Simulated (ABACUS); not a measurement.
# Band-structure run, with input and output: ZrS₂ (part 1 of 2)

- system: ZrS₂ (3 atoms in the cell)
- method: Kohn-Sham DFT of a periodic cell, LDA, PseudoDojo NC SR 0.4.1 LDA stringent, no spin polarisation (ABACUS 3.10.1)

The structure derives from a Materials Project entry. It belongs to a series of runs on one base structure; here: bands on the converged density.

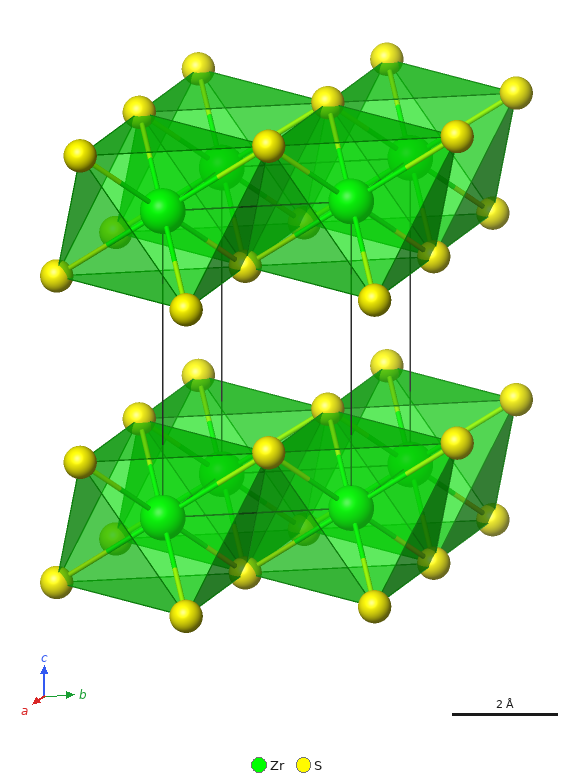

**Figure 1.** The input geometry (polyhedral view of the cell of the calculation, seen slightly off an axis; polyhedra are completed across the faces of the cell).

**Input**
```
INPUT_PARAMETERS
suffix              ZrS2
calculation         nscf
basis_type          pw
pseudo_dir          ./
symmetry            -1
dft_functional      pz
ecutwfc             71.0
pseudo_rcut         10
nspin               1
nbands              22
ks_solver           dav
smearing_method     fd
smearing_sigma      0.00367493
scf_thr             1e-08
scf_nmax            100
mixing_type         broyden
mixing_beta         0.7
init_chg            file
pw_diag_thr         1e-07
out_band            1
kpar                4
```

**File STRU**
```
ATOMIC_SPECIES
Zr 91.2240 Zr.upf
S 32.0600 S.upf

LATTICE_CONSTANT
1.8897261246

LATTICE_VECTORS
3.6913825498 0.0000000000 0.0000000000
-1.8456912749 3.1968310632 0.0000000000
0.0000000000 0.0000000000 6.0410770100

ATOMIC_POSITIONS
Direct

Zr
0.0
1
0.0000000000 0.0000000000 0.0000000000 1 1 1

S
0.0
2
0.3333333333 0.6666666667 0.2379099700 1 1 1
0.6666666667 0.3333333333 0.7620900300 1 1 1
```

**File KPT**
```
K_POINTS
12
Line
0.00000000 0.00000000 0.00000000 10 // G
0.50000000 0.00000000 0.00000000 10 // M
0.33333333 0.33333333 0.00000000 10 // K
0.00000000 0.00000000 0.00000000 10 // G
0.00000000 0.00000000 0.50000000 10 // A
0.50000000 0.00000000 0.50000000 10 // L
0.33333333 0.33333333 0.50000000 10 // H
0.00000000 0.00000000 0.50000000 1 // A
0.50000000 0.00000000 0.50000000 10 // L
0.50000000 0.00000000 0.00000000 1 // M
0.33333333 0.33333333 0.00000000 10 // K
0.33333333 0.33333333 0.50000000 1 // H
```

Hardware: 4 threads of AMD EPYC (Zen 5), 16 GiB of memory available, shared host.

Command:
```bash
OMP_NUM_THREADS=1 mpirun -np 4 abacus > log
```

**What the program printed**
```
ABACUS v3.10.1

               Atomic-orbital Based Ab-initio Computation at UStc

 ------------------------------------------------------------------------------------

 READING GENERAL INFORMATION
                           global_out_dir = OUT.ZrS2/
                           global_in_card = INPUT
                               pseudo_dir = ./
                              orbital_dir =
                                    DSIZE = 4
                                    GSIZE = 1

 READING UNITCELL INFORMATION
                                    ntype = 2
                  lattice constant (Bohr) = 1.88973
              lattice constant (Angstrom) = 1

 READING ATOM TYPE 1
                               atom label = Zr
                      L=0, number of zeta = 1
                      L=1, number of zeta = 1
                      L=2, number of zeta = 1
             number of atom for this type = 1

 READING ATOM TYPE 2
                               atom label = S
                      L=0, number of zeta = 1
                      L=1, number of zeta = 1
                      L=2, number of zeta = 1
             number of atom for this type = 2

                        TOTAL ATOM NUMBER = 3
DIRECT COORDINATES
    atom                   x                   y                   z     mag                  vx                  vy                  vz
taud_Zr1            0.0000000000        0.0000000000        0.0000000000  0.0000        0.0000000000        0.0000000000        0.0000000000
taud_S1            0.3333333333        0.6666666667        0.2379099700  0.0000        0.0000000000        0.0000000000        0.0000000000
taud_S2            0.6666666667        0.3333333333        0.7620900300  0.0000        0.0000000000        0.0000000000        0.0000000000

                          Volume (Bohr^3) = 481.083
                             Volume (A^3) = 71.289

 Lattice vectors: (Cartesian coordinate: in unit of a_0)
             +3.69138                  +0                  +0
             -1.84569            +3.19683                  +0
                   +0                  +0            +6.04108
 Reciprocal vectors: (Cartesian coordinate: in unit of 2 pi/a_0)
            +0.270901           +0.156405                  -0
                   -0            +0.31281                  -0
                   +0                  -0           +0.165533
 The esolver type has been set to : ksdft_pw

                PAO radial cut off (Bohr) = 10

 Read in pseudopotential file is Zr.upf
                     pseudopotential type = NC
          exchange-correlation functional = SLAPWNOGXNOGC
                 nonlocal core correction = 1
                        valence electrons = 12
                                     lmax = 2
                           number of zeta = 4
                     number of projectors = 6
                           L of projector = 0
                           L of projector = 0
                           L of projector = 1
                           L of projector = 1
                           L of projector = 2
                           L of projector = 2
 XC functional updated to : pz
          exchange-correlation functional = PZ
                PAO radial cut off (Bohr) = 10

 Read in pseudopotential file is S.upf
                     pseudopotential type = NC
          exchange-correlation functional = SLAPWNOGXNOGC
                 nonlocal core correction = 1
                        valence electrons = 6
                                     lmax = 2
                           number of zeta = 2
                     number of projectors = 6
                           L of projector = 0
                           L of projector = 0
                           L of projector = 1
                           L of projector = 1
                           L of projector = 2
                           L of projector = 2
 XC functional updated to : pz
          exchange-correlation functional = PZ
     initial pseudo atomic orbital number = 18

 SETUP THE ELECTRONS NUMBER
            electron number of element Zr = 12
      total electron number of element Zr = 12
             electron number of element S = 6
       total electron number of element S = 12
            AUTOSET number of electrons:  = 24
                           occupied bands = 12
                                   NBANDS = 22
                                   NLOCAL = 27

%%%%%%%%%%%%%%%%%%%%%%%%%%%%%%%%%%%%%%%%%%%%%%%%%%%%%%%%%%%%%%%%%%%%%%%%%%%%%%%%%%%%%%%%%%%%%%%%%%%%%%%%%%
 Warning: the number of valence electrons in pseudopotential > 4 for Zr: [Kr] 4d2 5s2
 Pseudopotentials with additional electrons can yield (more) accurate outcomes, but may be less efficient.
 If you're confident that your chosen pseudopotential is appropriate, you can safely ignore this warning.
%%%%%%%%%%%%%%%%%%%%%%%%%%%%%%%%%%%%%%%%%%%%%%%%%%%%%%%%%%%%%%%%%%%%%%%%%%%%%%%%%%%%%%%%%%%%%%%%%%%%%%%%%%

 SETUP THE PLANE WAVE BASIS
 energy cutoff for charge/potential (unit:Ry) = 284
            fft grid for charge/potential = [ 40, 40, 64 ]
                        fft grid division = [ 1, 1, 1 ]
        big fft grid for charge/potential = [ 40, 40, 64 ]
                                     nbxx = 102400
                                     nrxx = 102400

 SETUP PLANE WAVES FOR CHARGE/POTENTIAL
                    number of plane waves = 38911
                         number of sticks = 955

 PARALLEL PW FOR CHARGE/POTENTIAL
     PROC   COLUMNS(POT)             PW
        1            955          38911
 --------------- sum -------------------
        1            955          38911
                            number of |g| = 1833
                                  max |g| = 25.6892
                                  min |g| = 0

----------- Double Check Mixing Parameters Begin ------------
mixing_type: broyden
mixing_beta: 0.7
mixing_gg0: 1
mixing_gg0_min: 0.1
mixing_ndim: 8
----------- Double Check Mixing Parameters End ------------

 SETUP K-POINTS
                                    nspin = 1
                                   nkstot = 93
K-POINTS DIRECT COORDINATES
 KPOINTS    DIRECT_X    DIRECT_Y    DIRECT_Z  WEIGHT
       1  0.00000000  0.00000000  0.00000000  1.0000
       2  0.05000000  0.00000000  0.00000000  1.0000
       3  0.10000000  0.00000000  0.00000000  1.0000
       4  0.15000000  0.00000000  0.00000000  1.0000
       5  0.20000000  0.00000000  0.00000000  1.0000
       6  0.25000000  0.00000000  0.00000000  1.0000
       7  0.30000000  0.00000000  0.00000000  1.0000
       8  0.35000000  0.00000000  0.00000000  1.0000
       9  0.40000000  0.00000000  0.00000000  1.0000
      10  0.45000000  0.00000000  0.00000000  1.0000
      11  0.50000000  0.00000000  0.00000000  1.0000
      12  0.48333333  0.03333333  0.00000000  1.0000
      13  0.46666667  0.06666667  0.00000000  1.0000
      14  0.45000000  0.10000000  0.00000000  1.0000
      15  0.43333333  0.13333333  0.00000000  1.0000
      16  0.41666666  0.16666666  0.00000000  1.0000
      17  0.40000000  0.20000000  0.00000000  1.0000
      18  0.38333333  0.23333333  0.00000000  1.0000
      19  0.36666666  0.26666666  0.00000000  1.0000
      20  0.35000000  0.30000000  0.00000000  1.0000
      21  0.33333333  0.33333333  0.00000000  1.0000
      22  0.30000000  0.30000000  0.00000000  1.0000
      23  0.26666666  0.26666666  0.00000000  1.0000
      24  0.23333333  0.23333333  0.00000000  1.0000
      25  0.20000000  0.20000000  0.00000000  1.0000
      26  0.16666666  0.16666666  0.00000000  1.0000
      27  0.13333333  0.13333333  0.00000000  1.0000
      28  0.10000000  0.10000000  0.00000000  1.0000
      29  0.06666667  0.06666667  0.00000000  1.0000
      30  0.03333333  0.03333333  0.00000000  1.0000
[... 63 further k points ...]

           k-point number in this process = 24
       minimum distributed K point number = 23

[... K-POINTS CARTESIAN COORDINATES: 24 rows ...]

[... K-POINTS DIRECT COORDINATES: 24 rows ...]

 SETUP PLANE WAVES FOR WAVE FUNCTIONS
     energy cutoff for wavefunc (unit:Ry) = 71
              fft grid for wave functions = [ 40, 40, 64 ]
                    number of plane waves = 5931
                         number of sticks = 271

 PARALLEL PW FOR WAVE FUNCTIONS
     PROC   COLUMNS(POT)             PW
        1            271           5931
 --------------- sum -------------------
        1            271           5931

 SETUP NONLOCAL PSEUDOPOTENTIALS IN PLANE WAVE BASIS
 Zr non-local projectors:
 projector 1 L=0
 projector 2 L=0
 projector 3 L=1
 projector 4 L=1
 projector 5 L=2
 projector 6 L=2
 S non-local projectors:
 projector 1 L=0
 projector 2 L=0
 projector 3 L=1
 projector 4 L=1
 projector 5 L=2
 projector 6 L=2
      TOTAL NUMBER OF NONLOCAL PROJECTORS = 54

 Init Non-Local PseudoPotential table :
 Init Non-Local-Pseudopotential done.

                                     npwx = 4895

 Make real space PAO into reciprocal space.
       max mesh points in Pseudopotential = 1001
     dq(describe PAO in reciprocal space) = 0.01
                                    max q = 1015

 number of pseudo atomic orbitals for Zr is 4
WARNING: norm of atomic wavefunction # 3 of atomic type Zr is 0.99993, renormalized
WARNING: norm of atomic wavefunction # 4 of atomic type Zr is 0.999574, renormalized

 number of pseudo atomic orbitals for S is 2
WARNING: norm of atomic wavefunction # 2 of atomic type S is 0.999996, renormalized

 -------------------------------------------
 NONSELF-CONSISTENT
```
